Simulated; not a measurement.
**CH4O (triplet): one geometry, many settings at distance C1–H5 along a hydrogen transfer = 1.162 Å**

Aim: run CH4O (triplet) at one geometry under a spread of methods and options, and see what each costs and gives.

Computed with an electronic-structure code, Gaussian basis. Level: the settings change from run to run.

7 further runs of the same task are left out: 1 for a mislabelled method, 5 that didn't finish, 1 set aside as unsound or not needed.

### Step 1. The geometry

The geometry derives from fragments relaxed apart (PBE0/def2-TZVP) and kept rigid, so it is no stationary point. A hydrogen atom is moved between rigid fragments.

6 atoms, charge 0, spin multiplicity 3.

Atoms are counted from 1 here; the program's logs count them from 0.

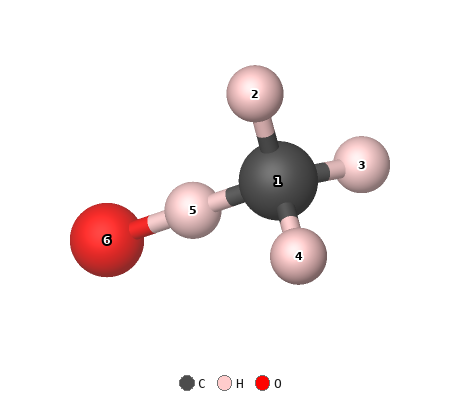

The structure; carbon dark grey, hydrogen pink, oxygen red; atoms are numbered from 1 in the order of the file.

### Step 2. CCSD(T) on UHF/cc-pVDZ

in.yaml

```yaml
crystal:
  periodic: [false, false, false]
  atoms:
    - {symbol: C, position_ang: [-1.167209, 0.000000, 0.000000]}
    - {symbol: H, position_ang: [-1.530415, 1.027301, 0.000000]}
    - {symbol: H, position_ang: [-1.530415, -0.513650, 0.889668]}
    - {symbol: H, position_ang: [-1.530415, -0.513650, -0.889669]}
    - {symbol: H, position_ang: [-0.005209, 0.000000, 0.000000]}
    - {symbol: O, position_ang: [1.165791, 0.000000, 0.000000]}
basis:
  gaussian: {orbitals: cc-pVDZ}
magnetization: {spin_polarized: true, initial_magnetization: 2}
correlation: {method: ccsd_t, electrons: all, diis_vectors: 2}
scf: {omitted_lower_state_checks: [cluster_reference]}
```

Started as:

```bash
$ dft run in.yaml --threads 1 --pin off --events-out ev --progress --plain --max-ram 2393MiB
```

Output, shortened:

```text
Functional definition: HF
  name "HF"
  cite "Fock, Z. Phys. 61, 126 (1930) doi:10.1007/BF01340294"
  parent pbe
[...]
430 factors; integrals over basis functions are off by at most 1.4e-3 eV
[...]
mean field -3127.32943605 eV, -114.9272369950 hartree, gradient 2.8e-6 eV, S^2 2.028939; 6 other end points of the search recorded, 0 dependent functions left out
reference -3127.32943605 eV, -114.9272369950 hartree; 10, 8 occupied and 38, 40 virtual orbitals, 430 factors
second order -7.91968087 eV of doubles, -0.00000000 eV of singles
cycle   1  -8.64520601 eV  change   -7.3e-1 eV  update   5.7e-2
[...]
cycle  13  -8.95018041 eV  change    5.7e-6 eV  update   1.1e-5
perturbative correction -0.17443826 eV, -0.0064104878 hartree
Total energy: -3136.45405473 eV, -115.2625605463 hartree
Checks for a lower state left out: cluster_reference
```

Run time: 2.6 s. Hardware: 1 thread of Arm Neoverse V1, shared host.

From the report: ⟨S²⟩ of the determinant 2.029 (pure triplet: 2.00); correlation -9.1246 eV; T1 0.012; largest double amplitude 0.05.

### Step 3. MP2 on UHF/cc-pVDZ

in.yaml: that of step 2 with these lines changed.

```diff
@@ -12,3 +12,2 @@
 magnetization: {spin_polarized: true, initial_magnetization: 2}
-correlation: {method: ccsd_t, electrons: all, diis_vectors: 2}
-scf: {omitted_lower_state_checks: [cluster_reference]}
+correlation: {method: mp2, electrons: valence}
```

The command is unchanged.

Output, shortened:

```text
Functional definition: HF
  name "HF"
  cite "Fock, Z. Phys. 61, 126 (1930) doi:10.1007/BF01340294"
  parent pbe
[...]
430 factors; integrals over basis functions are off by at most 1.4e-3 eV
[...]
mean field -3127.32943605 eV, -114.9272369950 hartree, gradient 2.8e-6 eV, S^2 2.028939; 6 other end points of the search recorded, 0 dependent functions left out
2 core orbitals not correlated: weight in the atoms' cores, before any rotation towards them, 1.000 or more for the frozen orbitals, at most 0.000 for the correlated occupied ones
reference -3127.32943605 eV, -114.9272369950 hartree; 8, 6 occupied and 38, 40 virtual orbitals, 430 factors
second order -7.79005516 eV of doubles, -0.00000000 eV of singles
Total energy: -3135.11949121 eV, -115.2135162417 hartree
```

It took 0.99 s on 1 thread of Arm Neoverse V1, shared host.

From the report: ⟨S²⟩ of the determinant 2.029 (pure triplet: 2.00).

### Step 4. MP2 on ROHF/cc-pVDZ

in.yaml: that of step 3 with these lines changed.

```diff
@@ -10,4 +10,5 @@
 basis:
-  gaussian: {orbitals: cc-pVDZ}
-magnetization: {spin_polarized: true, initial_magnetization: 2}
-correlation: {method: mp2, electrons: valence}
+  gaussian: {orbitals: cc-pVDZ, point_charges: [{charge: 1.00, position_ang: [4.731, 0.031, -0.486]}]}
+magnetization: {spin_polarized: false, initial_magnetization: 2}
+correlation: {method: mp2, electrons: all}
+scf: {lower_state_search: off}
```

Same command.

Output, shortened:

```text
Functional definition: HF
  name "HF"
  cite "Fock, Z. Phys. 61, 126 (1930) doi:10.1007/BF01340294"
  parent pbe
[...]
430 factors; integrals over basis functions are off by at most 1.4e-3 eV
[...]
mean field -3127.16632106 eV, -114.9212426296 hartree, gradient 6.1e-6 eV, S^2 2.000000; 0 other end points of the search recorded, 0 dependent functions left out
reference -3127.16632106 eV, -114.9212426296 hartree; 10, 8 occupied and 38, 40 virtual orbitals, 430 factors
second order -8.22654539 eV of doubles, -0.23759353 eV of singles
Total energy: -3135.63045998 eV, -115.2322939977 hartree
Checks for a lower state left out: stability, starts, cluster_reference, orbital_swaps, neighbouring_geometries, increment
```

It took 0.24 s on 1 thread of Arm Neoverse V1, shared host.

### Step 5. BCCD(T)/cc-pVDZ

in.yaml: that of step 4 with these lines changed.

```diff
@@ -10,5 +10,7 @@
 basis:
-  gaussian: {orbitals: cc-pVDZ, point_charges: [{charge: 1.00, position_ang: [4.731, 0.031, -0.486]}]}
-magnetization: {spin_polarized: false, initial_magnetization: 2}
-correlation: {method: mp2, electrons: all}
+  gaussian: {orbitals: cc-pVDZ}
+magnetization: {spin_polarized: true, initial_magnetization: 2}
+hamiltonian: {xc: {name: PBE0}}
+correlation: {method: bccd_t, electrons: valence}
+accuracy: high
 scf: {lower_state_search: off}
```

Same command.

Output, shortened:

```text
Functional definition: PBE0
  name "PBE0"
  cite "Adamo & Barone, J. Chem. Phys. 110, 6158 (1999) doi:10.1063/1.478522"
  cite "Perdew, Burke & Ernzerhof, Phys. Rev. Lett. 77, 3865 (1996) doi:10.1103/PhysRevLett.77.3865"
  parent pbe
[...]
1045 factors; integrals over basis functions are off by at most 3.4e-9 eV
[...]
mean field -3140.98315540 eV, -115.4290019260 hartree, gradient 2.1e-8 eV, S^2 2.007491; 0 other end points of the search recorded, 0 dependent functions left out
2 core orbitals not correlated: weight in the atoms' cores, before any rotation towards them, 1.000 or more for the frozen orbitals, at most 0.000 for the correlated occupied ones
reference -3127.02236346 eV, -114.9159522853 hartree; 8, 6 occupied and 38, 40 virtual orbitals, 1045 factors
second order -8.14728070 eV of doubles, -0.18724851 eV of singles
cycle   1  -8.85923674 eV  change   -5.3e-1 eV  update   5.3e-2
[...]
cycle  22  -9.10413190 eV  change   3.9e-11 eV  update  8.4e-10
perturbative correction -0.18327859 eV, -0.0067353640 hartree
Total energy: -3136.30977395 eV, -115.2572583256 hartree
Checks for a lower state left out: stability, starts, cluster_reference, orbital_swaps, neighbouring_geometries, increment
```

Wall time 8 s (1 thread of Arm Neoverse V1, shared host); peak memory 0.29 GiB.

From the report: ⟨S²⟩ of the determinant 2.007 (pure triplet: 2.00); correlation -9.2874 eV; largest double amplitude 0.05.

### Step 6. CISDT/STO-3G

in.yaml: that of step 5 with these lines changed.

```diff
@@ -10,7 +10,4 @@
 basis:
-  gaussian: {orbitals: cc-pVDZ}
-magnetization: {spin_polarized: true, initial_magnetization: 2}
-hamiltonian: {xc: {name: PBE0}}
-correlation: {method: bccd_t, electrons: valence}
-accuracy: high
-scf: {lower_state_search: off}
+  gaussian: {orbitals: STO-3G}
+magnetization: {spin_polarized: false, initial_magnetization: 2}
+correlation: {active_space: {ras: {orbitals: [6, 2, 4], electrons: 14, max_holes: 3, max_particles: 3}, fixed_orbitals: true}}
```

The command is unchanged.

Output:

```text
Functional definition: HF
  name "HF"
  cite "Fock, Z. Phys. 61, 126 (1930) doi:10.1007/BF01340294"
  parent pbe
  exchange = exact_x
  correlation = 0
188 factors; integrals over basis functions are off by at most 2.9e-5 eV
mean field evaluation 1: about -3085.4816 eV, gradient 1.1e1 eV
mean field evaluation 2: about -3085.5531 eV, gradient 1.1e1 eV
mean field evaluation 4: about -3087.0679 eV, gradient 2.7e0 eV
mean field evaluation 8: about -3087.2160 eV, gradient 2.1e-4 eV
mean field evaluation 16: about -3087.2160 eV, gradient 1.1e-6 eV
mean field evaluation 32: about -3087.2160 eV, gradient 2.9e-5 eV
mean field evaluation 64: about -3086.6174 eV, gradient 7.6e-2 eV
mean field -3087.21603091 eV, -113.4530965459 hartree, gradient 1.5e-6 eV, S^2 2.000000; 9 other end points of the search recorded, 0 dependent functions left out
reference -3087.21603091 eV, -113.4530965459 hartree; 10, 8 occupied and 4, 6 virtual orbitals, 188 factors
state -3089.63831291 eV, -113.5421137673 hartree
Total energy: -3089.63831291 eV, -113.5421137673 hartree
```

Run time: 0.57 s. Hardware: 1 thread of Arm Neoverse V1, shared host.

From the report: 22,150 determinants.

### Step 7. CCSDT/6-31G

in.yaml: that of step 6 with these lines changed.

```diff
@@ -10,4 +10,8 @@
 basis:
-  gaussian: {orbitals: STO-3G}
-magnetization: {spin_polarized: false, initial_magnetization: 2}
-correlation: {active_space: {ras: {orbitals: [6, 2, 4], electrons: 14, max_holes: 3, max_particles: 3}, fixed_orbitals: true}}
+  gaussian: {orbitals: 6-31G}
+magnetization: {spin_polarized: true, initial_magnetization: 2}
+hamiltonian: {xc: {name: r2SCAN}}
+correlation: {method: ccsdt, electrons: outside_noble_gas}
+accuracy: high
+scf: {lower_state_search: off}
+output: {forces: true}
```

The command is unchanged.

Output, shortened:

```text
Functional definition: r2SCAN
  name "r2SCAN"
  cite "Furness, Kaplan, Ning, Perdew & Sun, J. Phys. Chem. Lett. 11, 8208 (2020) doi:10.1021/acs.jpclett.0c02405"
  cite "Furness, Kaplan, Ning, Perdew & Sun, J. Phys. Chem. Lett. 11, 9248 (2020) doi:10.1021/acs.jpclett.0c03077"
  parent r2scan
[...]
584 factors; integrals over basis functions are off by at most 3.6e-9 eV
[...]
mean field -3142.12788699 eV, -115.4710700362 hartree, gradient 8.8e-12 eV, S^2 2.006916; 0 other end points of the search recorded, 0 dependent functions left out
2 core orbitals not correlated: weight in the atoms' cores, before any rotation towards them, 1.000 or more for the frozen orbitals, at most 0.000 for the correlated occupied ones
reference -3126.01266234 eV, -114.8788464535 hartree; 8, 6 occupied and 16, 18 virtual orbitals, 584 factors
second order -4.79884352 eV of doubles, -0.18392232 eV of singles
cycle   1  -5.30741782 eV  change   -3.3e-1 eV  update   5.6e-2
[...]
cycle  28  -5.64375353 eV  change  -4.4e-10 eV  update  9.6e-10
[...]
WARN: the results are in doubt because the forces break the atoms' symmetry
Total energy: -3131.65641587 eV, -115.0862505702 hartree
Atom 0 at    -1.167209     0.000000     0.000000 Å, force    -2.219813     0.077717    -0.023761 eV/Å
Atom 1 at    -1.530415     1.027301     0.000000 Å, force     0.104748     0.441090     0.007961 eV/Å
Atom 2 at    -1.530415    -0.513650     0.889668 Å, force     0.117598    -0.250830     0.397321 eV/Å
Atom 3 at    -1.530415    -0.513650    -0.889669 Å, force     0.113740    -0.253463    -0.385959 eV/Å
Atom 4 at    -0.005209     0.000000     0.000000 Å, force    -1.760315     0.000266    -0.000080 eV/Å
Atom 5 at     1.165791     0.000000     0.000000 Å, force     3.644043    -0.014780     0.004519 eV/Å
Dipole moment:    -0.307795    -0.001623     0.000496 e Å
In doubt: the forces break the atoms' symmetry
Checks for a lower state left out: starts, cluster_reference, orbital_swaps, neighbouring_geometries, increment
```

It took 79 s on 1 thread of Arm Neoverse V1, shared host; peak memory 0.53 GiB.

From the report: ⟨S²⟩ of the determinant 2.007 (pure triplet: 2.00); correlation -5.6438 eV; T1 0.013; largest double amplitude 0.05. The orbitals are Kohn-Sham ones, so correlation energy and T1 don't compare with those on Hartree-Fock orbitals. The program marks this result as in doubt; its last lines say why.

### Step 8. The runs in one table

Where basis and cores are those of an earlier UCCSDT(Q)/cc-pVDZ run (-3136.3631 eV), and the state is the same kind, the miss against it is given. † marks a result that the program doubts.

```
                                      level         correlated  functions  energy (eV)  from UCCSDT(Q) (meV)    time
                     CCSD(T) on UHF/cc-pVDZ                all         48   -3136.4541                         2.6 s
                         MP2 on UHF/cc-pVDZ            valence         48   -3135.1195                1243.6  0.99 s
MP2 on ROHF/cc-pVDZ (beside a point charge)                all         48   -3135.6305                        0.24 s
         BCCD(T)/cc-pVDZ (on PBE0 orbitals)            valence         48   -3136.3098                  53.3     8 s
                               CISDT/STO-3G            valence         14   -3089.6383                        0.57 s
         CCSDT/6-31G (on r2SCAN orbitals) †  outside noble gas         26   -3131.6564                          79 s
```

### Step 9. Results

```
quantity                                                value
    runs                                                    6
quickest  MP2 on ROHF/cc-pVDZ (beside a point charge), 0.24 s
 slowest             CCSDT/6-31G (on r2SCAN orbitals) †, 79 s
```

What this shows: Total energies in different bases, with other cores or another treatment of relativity can't be set against each other. CCSDT/6-31G (on r2SCAN orbitals) † took 327 times as long as MP2 on ROHF/cc-pVDZ (beside a point charge); the jobs differ in more than the method. Among the correlated runs with a miss given, it spans +53 to +1244 meV. Cores frozen from Kohn-Sham orbitals shift the total energy.
